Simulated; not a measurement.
# Pb_Si (−1) in a 72-atom cell of SiO2 (P3_121), part 2 of 2

Aim: the structure, spin and electronic states of Pb_Si in SiO2 (P3_121) with charge −1. The model is a cell of 72 host atoms with 1 Si taken out and 1 Pb put in.

Plane-wave PAW DFT, r2SCAN; relaxation and single points of a defect supercell at fixed charge in a uniform background.

So far: The starting structure; Relaxing the atoms, r2SCAN.

### 2. Relaxing the atoms, r2SCAN (continued)

Level of this step: plane-wave PAW DFT, r2SCAN; relaxation of all atoms of a defect supercell at fixed charge in a uniform background; PAW set soft_1.

Relaxation path:

```tsv
step	energy less that of the first step (eV)	largest force component (eV/Å)
1	0.0000	30.0906
2	-11.7514	10.9206
3	-17.8013	3.2546
4	-19.6709	0.9292
5	-20.2880	0.2893
6	-20.4394	0.1100
7	-20.4468	0.0883
8	-20.4489	0.0377
9	-20.4499	0.0270
10	-20.4506	0.0100
```

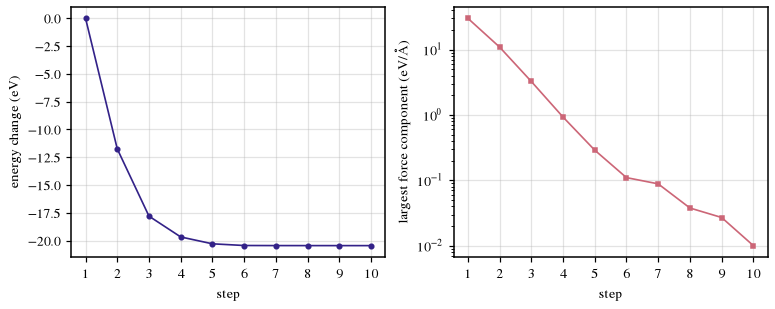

Energy and largest force along the relaxation.

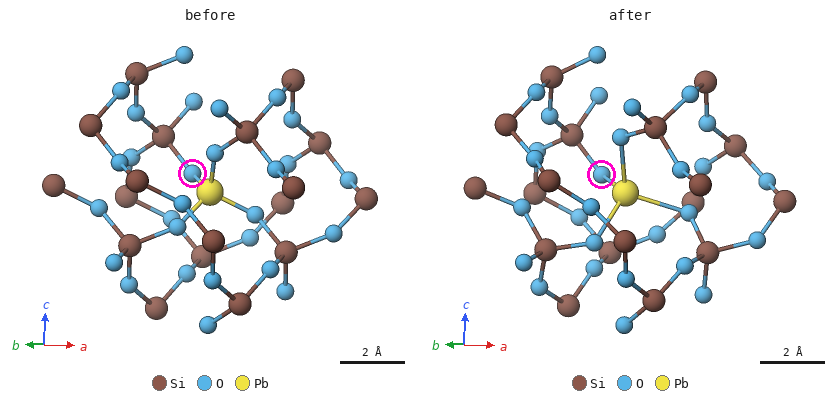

Before and after: the atoms that start within 5 Å of the centre. O14, which moves most, is ringed if it is among them.

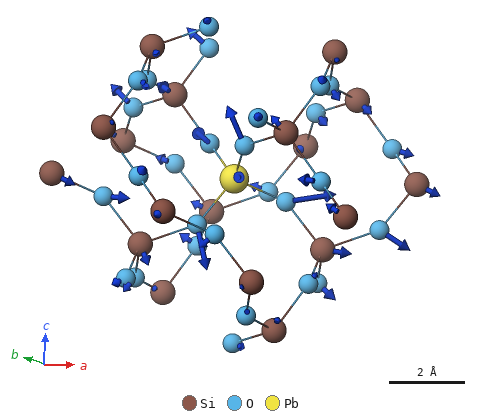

Displacements in the relaxation from the typed sites near the centre, exaggerated, the mean shift taken out; the longest in the cell stands for 0.73 Å.

The atoms that moved most (Å, from the sites as typed, ahead of the random displacement, the mean shift of all atoms taken out):

```tsv
atom	dx	dy	dz	length
O14	-0.094	0.728	-0.005	0.734
O9	0.675	0.185	0.081	0.704
O4	0.125	-0.259	-0.535	0.607
O16	-0.247	0.021	0.500	0.558
O40	0.376	-0.070	-0.224	0.443
O34	-0.251	0.281	0.215	0.433
O35	-0.258	0.113	0.205	0.348
Si30	-0.152	0.262	0.057	0.308
```

The largest force component ends at 0.0100 eV/Å, within the tolerance of 0.02 eV/Å. The energy fell by 20.45 eV, counted from the randomly displaced start.

Neighbours of Pb10 at the end:

```tsv
atom	distance (Å)
O9	2.130
O14	2.136
O16	2.150
O4	2.161
Si2	3.211
Si12	3.248
Si38	3.264
Si30	3.264
O45	3.324
```

### 3. Single point

The relaxed structure is kept and the sampling changed to a 2×2×2 shifted mesh. This run also reports how far each state near the gap is spread, and the spin density at the nuclei.

The sampling is now a 2×2×2 shifted mesh.

qm1_M1.point/input.yaml

```yaml
crystal:
  checkpoint: "../qm1_M1.relax.run"
  host: checkpoint
total_charge: -1
basis:
  ecutwfc: 500
  xc_grid: 2
hamiltonian:
  xc: r2scan
  pseudopotentials: { kind: paw, paw: { folder: soft_1 } }
kpoints:
  mp_grid: { grid: [2, 2, 2], shift: [0.5, 0.5, 0.5] }
magnetization:
  spin_polarized: true
  initial_magnetization: 1
  spin_locking: { lock_magnetization: hard }
scf:
  occupations: { method: fermi_dirac, width: 0.01 }
  max_iter: 60
output:
  forces: true
  eigenvalues: true
  charged_corrections:
    epsilon: [2.49, 2.49, 2.52]
    static_epsilon: [4.64, 4.64, 4.86]
    defect_position: [0.265514, 0.265514, 0.5]
  eigenstates: { localisation: true }
  populations: true
  efg: {}
checkpoint:
  read: "../qm1_M1.relax.run"
  write: "../qm1_M1.point.run"
  compress: false
  write_wavefunctions: false
  write_every: 100000
```

The run is started by

```sh
$ dft run input.yaml --threads 4 --pin off --max-ram 15073MiB --backend cpu --events-out ev --progress --plain --runs-dir out
```

Numbers of over 12 decimals in the logs are rounded to 6 here.

Output:

```text
[...]
crystal.checkpoint: the structure is that of <dir>, a `relax` run, at its step 10: its result, under r2scan at a charge of -1 e; 72 atoms read, 0 with a starting moment; crystal.structure_sha256 for this input is
Pb: output.efg is read without spin–orbit coupling, which moves field gradients at and beside such atoms by some per cent and up to a factor of two; PAW files take it under magnetization.noncollinear and magnetization.spin_orbit
[...]
Crystal: 72 atoms, lattice volume = 908.797 Å³
Basis set: ecut = 500 eV, 23025 PW (Γ), exchange–correlation on 144×144×160 points (8 copies of the dense FFT grid, shifted against one another)
Bands: 270, of which v1, the nominal top of the filled ones, is band 198 counted from 1 (197 counted from 0)
Symmetry: 1 space group operations
[...]
k-points: 4 of 8 (time reversal used)
[...]
Stability of the state it starts from, as read at its close in the collinear treatment: not read, because the mixer in use, unlike msr1, does not test its closes by its own steps (another_mixer); its run was given moments
Starting moments: Σ|m| = 1 μB on 72 of 72 sites; this step starts from the density that it was given
[...]
SCF iter   6: F=-53992.577226 eV  HF=-53992.577226 eV  |F-HF|=1.89e-9  |Δ(HF+E_count)|=   1.09e-8  Δρ=9.24e-7 (↑9.03e-7 ↓9.24e-7)  dr2=2.60e-8  dr2_τ=2.47e-10  dr2_m=1.24e-10  M=1.000 μB ∫|m|=1.231 μB  ethr=1.92e-11  ⟨swp⟩=3.5  Hψ=4984  notcnv=0
SCF 1 converged in 6 iterations: F = -53992.577226 eV  dr2 = 2.60e-8
[...]
this state was not tested for a lower state beside it, because the mixer in use, unlike msr1, does not test its closes by its own steps (another_mixer; see scf.mixing.algorithm and scf.lower_state_search)
SCF converged after 6 iterations
Magnetization: 1.0000 μB (198.0000 up, 197.0000 down)
Absolute magnetization: 1.1498 μB (∫|ρ↑−ρ↓|, with the PAW one-centre terms)
[...]
Per-site moments (μB) at R_I (Å): [(1.3468842471029945e-5, 0.663873), (0.000884317, 0.653754), (-3.471752897192382e-5, 0.663066), [... 69 left out ...]
Free energy (F): -53992.577226 eV
[...]
Internal energy: -53992.577226 eV  (E = F + TS)
E sigma→0 (E₀):  -53992.577226 eV
Fermi energy:    5.789847 (↑ 7.361572, ↓ 4.548034) eV
[...]
--- Forces (eV/Å), atoms counted from 1 ---
  atom   1  Si    -0.00076511    -0.00145741    -0.00155066
  atom   2  Si    -0.00552299    -0.00689790    -0.00021815
  [... 1 atom left out ...]
  atom   4  O      0.00588625    -0.00584028     0.00664375
  [... 4 atoms left out ...]
  atom   9  O     -0.00993782     0.00327247     0.00408422
  atom  10  Pb    -0.00103761     0.00365081     0.01022478
  [... 1 atom left out ...]
  atom  12  Si     0.00137565    -0.00548087     0.00210875
  [... 1 atom left out ...]
  atom  14  O      0.01176536    -0.00793794    -0.00580299
  [... 1 atom left out ...]
  atom  16  O     -0.00746059     0.01003364    -0.01216287
  [... 15 atoms left out ...]
  atom  32  O      0.00027690    -0.00109735    -0.00184748
  [... 5 atoms left out ...]
  atom  38  Si    -0.00103864    -0.00670930    -0.00807778
  [... 6 atoms left out ...]
  atom  45  O      0.00109735     0.00159952    -0.00267853
  [... 27 atoms left out ...]
  max |Σ_I F_I| component: 8.42e-4 eV/Å
--- PAW observables at the nuclei: V_zz in 10²¹ V/m², potentials from the cell's mean, atoms counted from 1 ---
  [... 2 lines on atoms farther from the defect left out ...]
  atom   2  Si V_zz =    -2.776856   η = 0.3113   by run symmetry: allowed
            electrostatic potential = -1355.167659 V   contact ρ = 12846.112924 e/Å³   contact ρ_s (e/Å³): all electrons +0.018464, valence +0.018827
  [... 2 lines on atoms farther from the defect left out ...]
  atom   4  O  V_zz =    -6.262280   η = 0.8422   by run symmetry: allowed
[...]
atom   9  O  V_zz =    +6.114954   η = 0.9747   by run symmetry: allowed
[...]
atom  10  Pb V_zz =    -6.733382   η = 0.9550   by run symmetry: allowed
[...]
atom  12  Si V_zz =    -2.798403   η = 0.2289   by run symmetry: allowed
[...]
atom  14  O  V_zz =    -6.245308   η = 0.9500   by run symmetry: allowed
[...]
atom  16  O  V_zz =    -6.074852   η = 0.9896   by run symmetry: allowed
[...]
atom  32  O  V_zz =    +8.764976   η = 0.2201   by run symmetry: allowed
[...]
atom  38  Si V_zz =    -2.538103   η = 0.4642   by run symmetry: allowed
[...]
atom  45  O  V_zz =    +8.749299   η = 0.2467   by run symmetry: allowed
[...]
F Makov-Payne    = n/a  (the rows are of the electrons' constant alone; dft place-levels tells what screens the charge)
[...]
--- Band table (eV; the first three rows and the last of 8) ---
[...]
[... further k-points left out ...]
--- Löwdin populations: 72 sites ---
  site symbol       q [e]    m [muB]
     0     Si      2.2040     0.0002
     1     Si      2.2609     0.0011
  [... 1 atom left out ...]
     3      O      6.7994     0.1640
  [... 4 atoms left out ...]
     8      O      6.8055     0.1427
     9     Pb     12.6292     0.3491
  [... 1 atom left out ...]
    11     Si      2.2582     0.0027
  [... 1 atom left out ...]
    13      O      6.8050     0.1567
  [... 1 atom left out ...]
    15      O      6.8062     0.1326
  [... 15 atoms left out ...]
    31      O      6.7972    -0.0008
  [... 5 atoms left out ...]
    37     Si      2.2579     0.0014
  [... 6 atoms left out ...]
    44      O      6.7978    -0.0007
  [... 27 atoms left out ...]
  spilling = 0.013245 (of n_electrons = 395.000000)
```

Elapsed: 4.6 min, on 4 threads of Arm Neoverse V1, shared host; peak memory 6.3 GiB; 18 min of CPU time.

In the SCF lines HF is the Harris–Foulkes energy and dr2 the Hartree energy of the density residual, in eV; the loop may stop once dr2 is under the threshold and the program's other checks hold. Hψ counts applications of the Hamiltonian.

Under r2SCAN at a 2×2×2 shifted mesh the largest force component on this structure is 0.01 eV/Å.

States next to the filling edge at the first k-point, on the run's own zero (eigenstates.tsv). The participation number counts the atoms that a state is spread over, of 72; bands count from 0.

```tsv
spin	band	energy (eV)	occupation	participation	largest share on	share
down	191	2.367	1.00	13.4	O4	0.15
down	192	2.444	1.00	10.6	O16	0.18
down	193	2.769	1.00	4.5	O9	0.42
down	194	2.815	1.00	5.5	O16	0.31
down	195	2.849	1.00	6.5	O14	0.28
down	196	2.893	1.00	6.6	O4	0.25
down	197	6.215	0.00	5.6	Pb10	0.31
down	198	9.753	0.00	63.8	O59	0.03
down	199	10.287	0.00	45.7	Pb10	0.07
down	200	10.393	0.00	50.0	Pb10	0.05
down	201	10.683	0.00	51.9	O67	0.04
up	192	2.259	1.00	15.9	O16	0.16
up	193	2.627	1.00	8.5	O16	0.22
up	194	2.677	1.00	4.4	O9	0.44
up	195	2.706	1.00	4.9	O14	0.36
up	196	2.751	1.00	5.9	O16	0.30
up	197	5.378	1.00	5.6	Pb10	0.31
up	198	9.735	0.00	64.4	O59	0.03
up	199	10.170	0.00	24.1	Pb10	0.15
up	200	10.322	0.00	41.2	Pb10	0.08
up	201	10.659	0.00	51.3	O72	0.04
up	202	10.788	0.00	32.6	Pb10	0.12
```

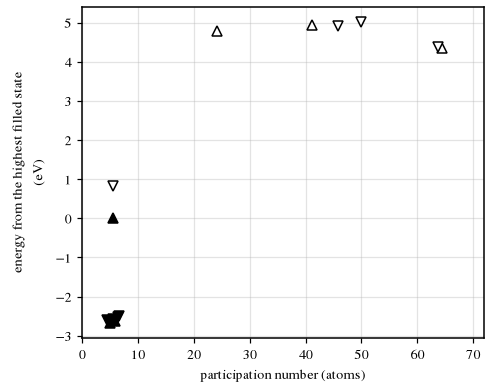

States next to the filling edge at the first k-point: energy against spread. Filled marks are occupied, open marks empty; triangles up and down are the spins.

Under r2SCAN at the first k-point of a 2×2×2 shifted mesh, the highest filled state is spin up, spread over 6 of 72 atoms, and the lowest empty one, 0.84 eV above it, is spin down, spread over 6 of 72 atoms.

Valence electrons by atom (Löwdin), nearest atoms first, with the excess over far atoms of the same element, which can also hold differences between inequivalent host sites (the log counts sites from 0):

```tsv
atom	distance from the centre (Å)	electrons	excess
Pb10	0.22	12.629	-
O16	2.00	6.806	0.012
O4	2.06	6.799	0.005
O9	2.25	6.806	0.011
O14	2.29	6.805	0.010
Si12	3.10	2.258	0.051
Si2	3.13	2.261	0.054
O45	3.25	6.798	0.003
```

The largest moments in the atoms' spheres: O4 0.14, O14 0.14, O9 0.13, O16 0.12, Pb10 0.11, O40 0.01 μB.

Isotropic hyperfine couplings from the contact spin densities (Fermi contact term with core polarisation, no dipolar part), the largest:

```tsv
atom	isotope	distance from the centre (Å)	contact spin density (e/Å³)	A (MHz)
Pb10	207Pb	0.22	267	37476.7
O14	17O	2.29	1.30	-116.6
O4	17O	2.06	1.19	-107.0
O9	17O	2.25	1.17	-105.1
O16	17O	2.00	1.09	-98.2
O44	17O	4.36	0.0741	-6.7
Si12	29Si	3.10	0.0441	-5.8
O33	17O	4.33	0.0621	-5.6
O40	17O	4.56	0.0369	-3.3
O34	17O	4.54	0.0322	-2.9
```

### 4. What came out

- charge: −1
- total moment: 1.00 μB, locked in the input
- energy gained in the first finished relaxation of this state as set up: 20.45 eV, from the randomly displaced start
- largest displacement from the ideal sites: 0.73 Å
- neighbours of Pb10: O 2.13, O 2.14, O 2.15, O 2.16, Si 3.21, Si 3.25, Si 3.26, Si 3.26 Å
- move of Pb10 off its site: 0.22 Å
- highest filled state at the first k-point: spin up, spread over 6 of 72 atoms
- lowest empty state at the first k-point: 0.84 eV above it, spin down, spread over 6 of 72 atoms
- largest moment in an atom's sphere: 0.14 μB on O4; 1 other comes within a tenth of that
- largest contact hyperfine coupling: 37477 MHz (207Pb, Pb10)

In words: At charge −1 the cell relaxes by 20.45 eV from its start (a figure that depends in part on that start) in its first finished relaxation; after the last one (r2SCAN) atoms stand up to 0.73 Å from the ideal sites; at the first k-point the highest filled state is spread over 6 of 72 atoms and the lowest empty one lies 0.84 eV above it. The energy fell by 20.451 eV from the randomly displaced start; against the sites as typed, O14 ends farthest off, by 0.73 Å, once the mean shift is taken out. Atoms in the farther half of the cell moved by 0.12 Å (median): the host may distort by itself, the coarse k-points may move its atoms, or the cell is too small for the defect's strain, so these moves and energies may not be those of an isolated defect. What this leaves open: r2SCAN makes the gap too small and tends to spread out bound carriers; spin–orbit coupling, which can matter with heavy atoms, is left out.

[Logs are printed without paths, hosts, clocks, repeated set-up lines and the standing remarks that a program may print on its own settings, such as how far it seeks lower states.]

[Hosts, paths, dates, database ids (printed as entryN), source tags and the programs' standing remarks are cut or masked in the printed files.]

[A defect's name tells the site on which it was built; relaxed atoms can leave that site.]

[For some hosts the program warned that the k-mesh of the response run may be too coarse for force constants and the static dielectric constant; such warnings are not shown here.]
